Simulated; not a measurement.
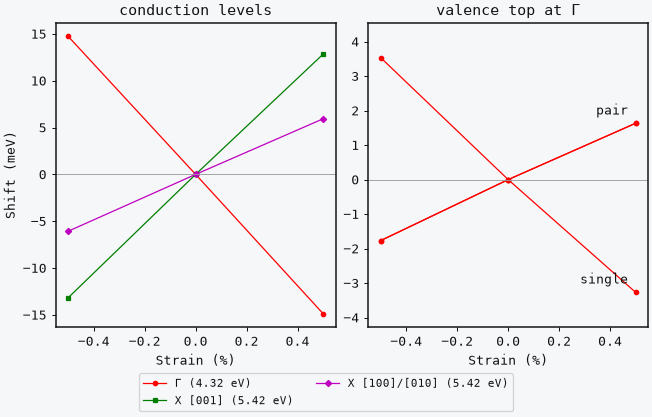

Shifts of the lowest conduction level at the points named, against the centre of the valence top at Γ (unstrained energies in the legend), and the splitting of that top about its centre. Directions are on the cubic axes.

System: rocksalt KBr, space group Fm-3m (No. 225), 2 atoms in the primitive cell, in a cell relaxed beforehand; cubic a = 6.375 Å. Here the cell is stretched along z by ±0.5 %, with x and y held, and the atoms are carried along without relaxing. LDA, built-in PAW set, no spin polarisation, no spin-orbit coupling, 6×6×6 k mesh, 420 eV cutoff.

### How fast does each conduction level move?

For each 1 % of strain: −30 meV at Γ, +26 meV at X [001] and +12 meV at X [100]/[010].

### What shear deformation potential follows for the X levels?

For the X levels E[001] − E[100] = Ξu (εzz − εxx), and the splitting is +14 meV for 1 %, so Ξu = 1.4 eV.

### How does the valence top split?

The threefold valence top splits at 10 meV for each 1 % of strain; under tension the single level lies below the pair. With E(single) − E(pair) = 3b (εzz − εxx), b = −0.34 eV.

Spin-orbit coupling is left out, which matters for Br. The PAW data sets were made with another functional. LDA, GGA and most meta-GGA functionals understate gaps. Spin-orbit coupling, left out here, splits this threefold top even without strain.

Cost: 3 timed runs behind this (inputs of 2 atoms) needed 1.5 to 2.2 s of wall time each, on one thread of Arm Neoverse V1. Launch command: `dft run input.yaml --threads 1 --pin off --max-ram 3072MiB --backend cpu --events-out ev --progress --plain --runs-dir out`. The hosts were shared with other jobs. The program was a development build.
